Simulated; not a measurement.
# SnSe(111): what the surface adds to the bands

A slab of SnSe (space group Fm3̄m) with (111) faces that both end in Se, which leaves the slab with another make-up than the crystal, 11 atomic planes thick (a = 4.257 Å in the plane). Dots are coloured by the share of each state in the outer layers of the two faces and the vacuum beyond; lines join the levels by number. Taken from an LDA calculation by the program (a plane-wave cutoff of 420 eV and 12 × 12 × 1 k-points). Zero is the Fermi level.

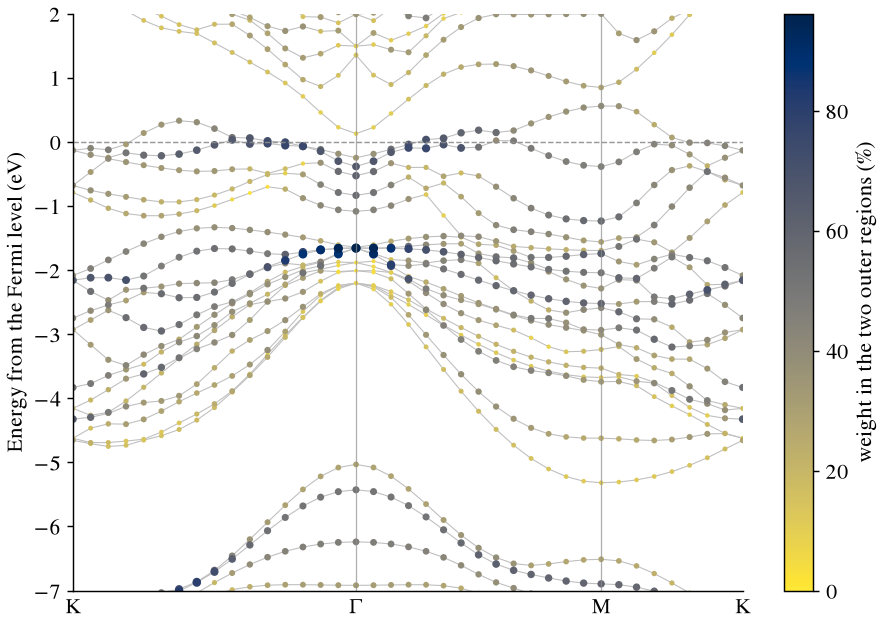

Of the levels at the labelled points, these lie mostly in the outer regions and hardly in the middle one:

| point | energy (eV) | weight in the two outer regions (%) | weight in the middle region (%) |
| --- | --- | --- | --- |
| Γ | −1.66 | 96 | 1 |
| K | −4.33 | 65 | 2 |
| Γ | −0.39 | 66 | 5 |

A surface state looks like this in a slab calculation. For comparison, half of all levels shown have more than 34 % of their weight in the outer regions and more than 23 % in the middle one. In a film of 11 planes other surface states can reach the middle too and so miss this list.

The run has no spin–orbit coupling, which matters for Se and Sn.

The run (SCF, states at listed k-points and DOS, LDA, Sn5Se6, 11 atoms, k-mesh 12×12×1, cutoff 420 eV) took 50 s on 4 threads of Arm Neoverse V1, shared host.
